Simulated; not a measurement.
**Density-of-states calculation of EuAlGa (part 1 of 3)**

System: EuAlGa (disordered cell, 18 atoms in the cell).
Method: DFT PBE, scalar-relativistic, plane waves, PAW, spin-polarised.

The structure derives from a Materials Project entry. It belongs to a series of runs on one base structure; here: the glass on a finer mesh. Figures and captions count atoms from 1; the log counts them from 0 in places.

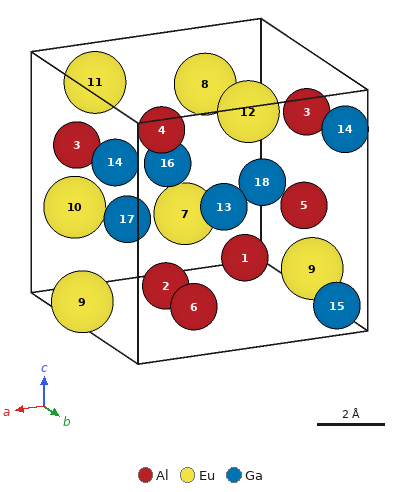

Figure 1. The structure (spheres-only view of the cell of the calculation, seen at an oblique angle; atoms are numbered from 1 in the order of the input). An atom can appear more than once, as a periodic image.

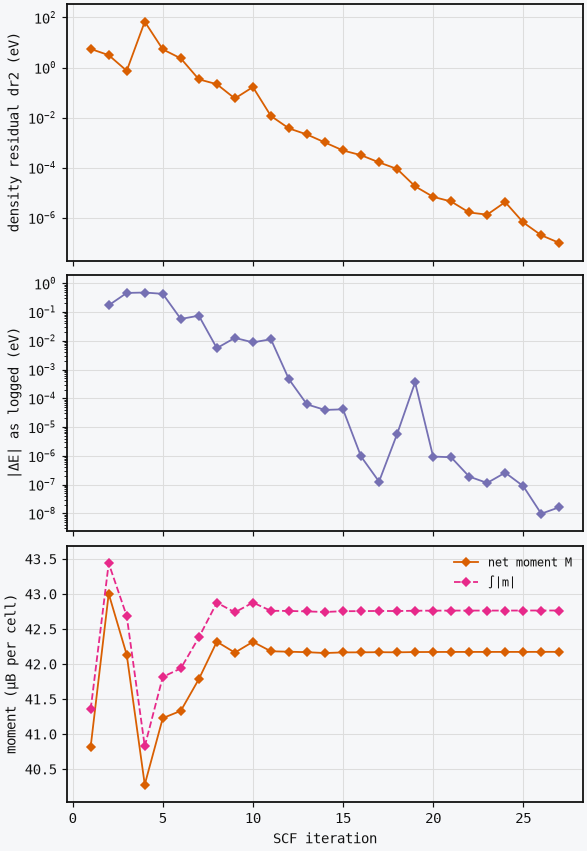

Figure 2. Convergence of the self-consistent field: density residual dr2, size of the energy change and magnetic moment against the SCF iteration. The residual falls unevenly and jumps up by a factor of two or more 3 times on the way down. The net moment goes from 40.8 to 42.2 μB per cell.

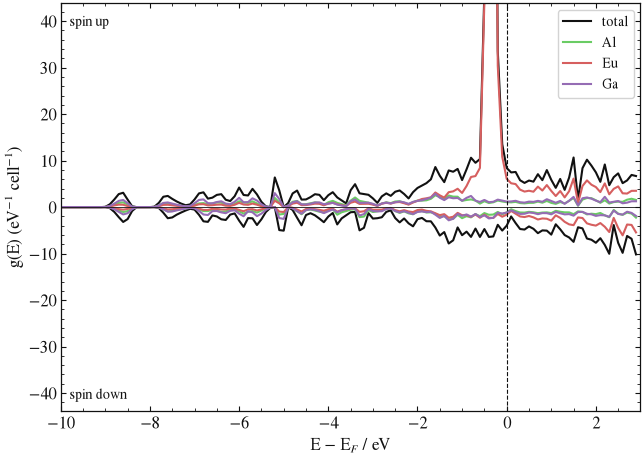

Figure 3. Density of states (projected on Löwdin-orthogonalised atomic shells), with energies from the Fermi level. There are states at the Fermi level: a metal at this level of theory.

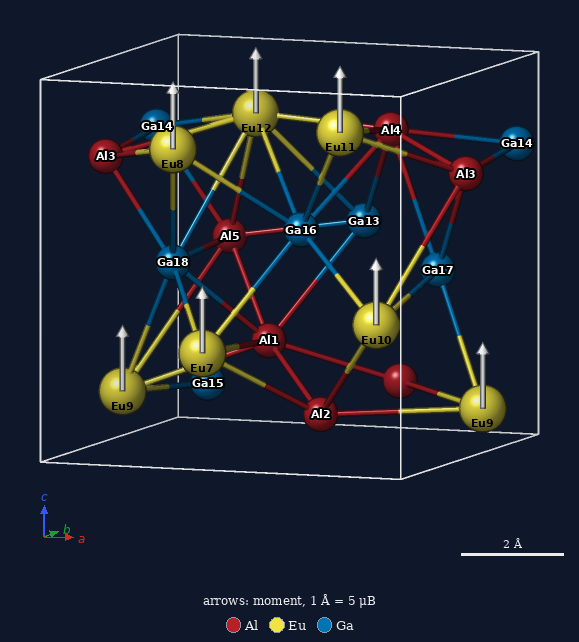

Figure 4. Magnetic moments of the sites as white arrows (ball-and-stick view of the cell of the calculation, seen slightly off an axis; atoms are numbered from 1 in the order of the input); small moments hardly show. The run is collinear, so the axis drawn is arbitrary. Site moments: Eu8 (6.81 μB); Eu10 (6.77 μB); Eu11 (6.74 μB); Eu7 (6.72 μB); Eu9 (6.69 μB); Eu12 (6.65 μB). They are counted near the atoms and needn't add up to the moment of the cell.

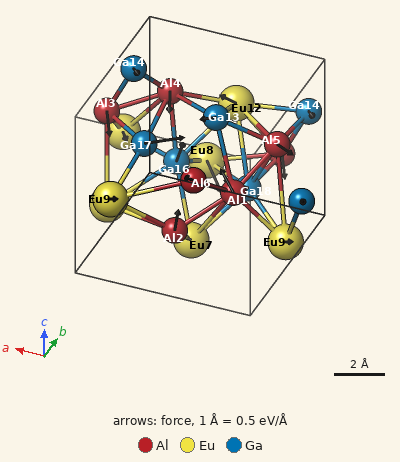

Figure 5. Forces on the atoms as black arrows (ball-and-stick view of the cell of the calculation, seen at an oblique angle; atoms are numbered from 1 in the order of the input). The largest act on Ga17 (0.84 eV/Å); Eu8 (0.77 eV/Å); Ga16 (0.70 eV/Å); Ga18 (0.63 eV/Å), among others. The geometry is not a stationary point of this energy.

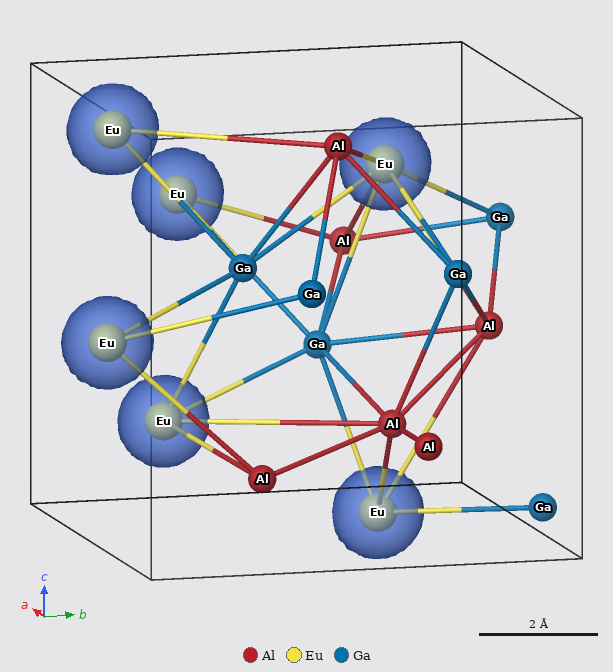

Figure 6. Isosurfaces of the magnetisation density (up minus down) at +0.5 (blue) and −0.5 e/Å³ (red), seen at an oblique angle. Sticks mark near contacts. The outline is the calculation cell. The cell of the calculation (18 atoms) carries 42.2 μB net. Only one sign reaches the isovalue. The fields are those of the smooth PAW valence density.

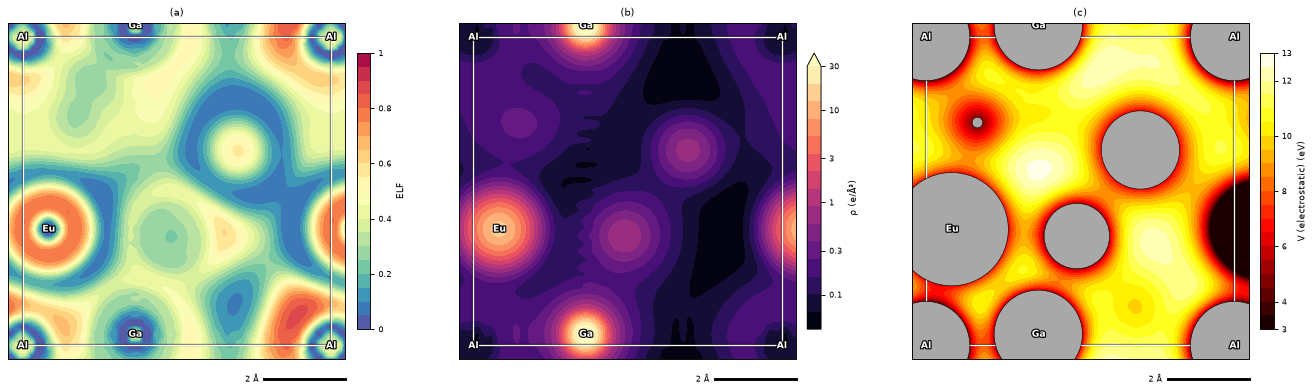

Figure 7. (a) electron localisation function; (b) valence charge density (pseudo); (c) electrostatic potential (local pseudopotential plus Hartree) felt by an electron on the (100) plane of the calculation cell. Grey discs, where drawn, cover atomic cores. The section cuts through Al, Eu and Ga sites. Away from the nuclei the density in this plane falls to 0.04 e/Å³ at its lowest. The strong features right at Eu and Ga lie inside the PAW spheres (semicore, d or f shells) and say nothing about bonding. Outside the cores the potential energy rises away from the atoms and is highest about 2.0 Å from the nearest atoms; outside the discs it spans about 9 eV, and its zero is arbitrary.

These pictures come from the run below.

## Input file
```yaml
crystal:
  lattice:
    - [7.6243553527, 0.0, 0.0]
    - [0.0, 7.6243553527, 0.0]
    - [0.0, 0.0, 7.6243553527]
  atoms:
    - { symbol: Al, position: [0.3795513837, 0.6651178864, 0.2567860317] }
    - { symbol: Al, position: [0.6138386841, 0.4291615428, 0.1020059489] }
    - { symbol: Al, position: [0.0098392079, 0.4484345479, 0.7471049391] }
    - { symbol: Al, position: [0.7292049487, 0.6376202628, 0.8272446455] }
    - { symbol: Al, position: [0.2037723783, 0.8403926288, 0.5015795839] }
    - { symbol: Al, position: [0.6796020006, 0.8334731237, 0.1447499614] }
    - { symbol: Eu, position: [0.3960022761, 0.1394262878, 0.2858461158], spin: 7.41 }
    - { symbol: Eu, position: [0.3114079332, 0.1483142805, 0.814499386], spin: 7.49 }
    - { symbol: Eu, position: [1.0245904282, 0.5321032654, 0.1235499971], spin: 7.35 }
    - { symbol: Eu, position: [0.8771020478, 0.1438583647, 0.3803145489], spin: 7.51 }
    - { symbol: Eu, position: [0.7823317914, 0.1293903821, 0.8809111032], spin: 7.45 }
    - { symbol: Eu, position: [0.3528352846, 0.6410422525, 0.852340982], spin: 7.33 }
    - { symbol: Ga, position: [0.5659746594, 0.8699520576, 0.5546136012] }
    - { symbol: Ga, position: [0.0120724228, 0.8127609463, 0.7829498176] }
    - { symbol: Ga, position: [0.1058425998, 0.9377672744, 0.1013250409] }
    - { symbol: Ga, position: [0.5804759719, 0.3748169188, 0.5895411915] }
    - { symbol: Ga, position: [0.8677949864, 0.6155400864, 0.4692653211] }
    - { symbol: Ga, position: [0.1991117871, 0.4411340149, 0.479009343] }
basis:
  ecutwfc: 420
kpoints:
  mp_grid: { grid: [2, 2, 2] }
hamiltonian:
  xc: pbe
scf:
  occupations: { method: gaussian, width: 0.05 }
  lower_state_search: "off"
  n_extra_bands: 126
output:
  forces: true
  stress: true
  eigenvalues: true
  populations: true
  dos: { projected: true, de: 0.05 }
  bader: true
  write_density: true
  write_potential: true
  elf: true
  volumetric_format: npy
magnetization:
  spin_polarized: true
checkpoint:
  read: start.run
  write: ck
  compress: false
  write_wavefunctions: false
  write_every: 100000
```

Launched with:
```bash
dft run input.yaml --threads 8 --pin off --max-ram 14336MiB --backend cpu --events-out ev --progress --plain --runs-dir out
```

## Output
```
Warning: checkpoint.read: spin seed differs: saved 2d71086b6b94…, current 9d0d5d868f09…; the loaded state replaces the seed-built initial guess (but the starting_ns of a DFT+U solve that opens without the state's occupation matrices), so the run may converge into the producing seed's basin, or, where the symmetry group that follows from this deck's starting moments and starting_ns does not hold the saved magnetisation, lose that magnetisation at its first build. Where atoms have moved since the state was saved, this difference can also decide whether moments are moved with them. A self-consistent run of this deck without the state starts from its starting moments and, under a DFT+U term, its starting_ns
Eu: projections on atomic orbitals take those of the free atom [Kr 4d10] 4f7 5s2 5p6 5d0 6s2, of charge +0.00 (hamiltonian.pseudopotentials.projection_atoms); the dataset's partial waves leave at most 1.0e-3 of an orbital's norm unspanned inside its sphere
scf.n_extra_bands = 126 over 99 filled bands (N_el = 198.0): the run solves 225 bands
Engine: dft, aarch64-unknown-linux-gnu
Pseudopotentials: kind: paw
Pseudopotential: Al, paw, valence charge 3, recommended cutoff 420 eV (normal), Al.paw
Pseudopotential: Eu, paw, valence charge 17, recommended cutoff 420 eV (normal), Eu.paw
Pseudopotential: Ga, paw, valence charge 13, recommended cutoff 420 eV (normal), Ga.paw
Functional definition: PBE
  parameter kappa = 0.804
  parameter beta = 0.06672455060314922
  exchange = pbe_x(kappa = kappa, mu = beta*pi^2/3)
  correlation = pbe_c(beta = beta)
Crystal: 18 atoms, lattice volume = 443.210 Å³
Basis set: ecut = 420 eV, 8709 PW (Γ), exchange–correlation on 108×108×108 points (8 copies of the dense FFT grid, shifted against one another)
Bands: 225, of which v1, the nominal top of the filled ones, is band 99 counted from 1 (98 counted from 0)
Symmetry: 1 space group operations
Space group: P1 (ITA 1), of the structure as read, at distance tolerance 7.6e-5 Å
Magnetic group: BNS 1.1 (UNI 1), of the structure as read, at distance tolerance 7.6e-5 Å
k-points: 8
Non-local potential: Al, projectors of the file, l = 0: 2, l = 1: 2, l = 2: 1
Non-local potential: Eu, projectors of the file, l = 0: 3, l = 1: 2, l = 2: 2, l = 3: 3
Non-local potential: Ga, projectors of the file, l = 0: 2, l = 1: 2, l = 2: 3, l = 3: 1
PAW form: soft (Blöchl's): semilocal exchange-correlation on the pseudo side does not see the compensation charge
PAW one-centre angular grid: Al, 110 points (default); XC on 64 Gauss nodes
PAW one-centre angular grid: Eu, 590 points (default); XC on 64 Gauss nodes
PAW one-centre angular grid: Ga, 590 points (default); XC on 64 Gauss nodes
Initial density: read from a saved state, or passed on in memory by an earlier SCF of this step, an earlier step, the calling program or the single point that the run made first
Stability of the state it starts from, as read at its close in the collinear treatment: not read negative (Ritz values of 1 − χ₀K, real part plus size of imaginary part, from 0.97 to 1.1, by its mixing steps under no symmetry); its run was given moments
Starting moments: Σ|m| = 44.54 μB on 6 of 18 sites; this step starts from the density that it was given
Initial wavefunctions: pseudopotential atomic-orbital guess
Functional: x = pbe(κ = 0.804, μ = 0.2195149727645171), c = pbe(β = 0.06672455060314922)
iter 1 solved again at ethr=2.76e-3 eV; its pass at ethr=3.10e-3 eV (dr2=5.46e0 eV) is discarded
```

The PBE single point behind this (18 atoms in its input) took 58 s of wall time on 8 threads of Arm Neoverse V2, with a peak memory of 3.5 GiB. The host was shared, so the time is rough. The program was a development build.
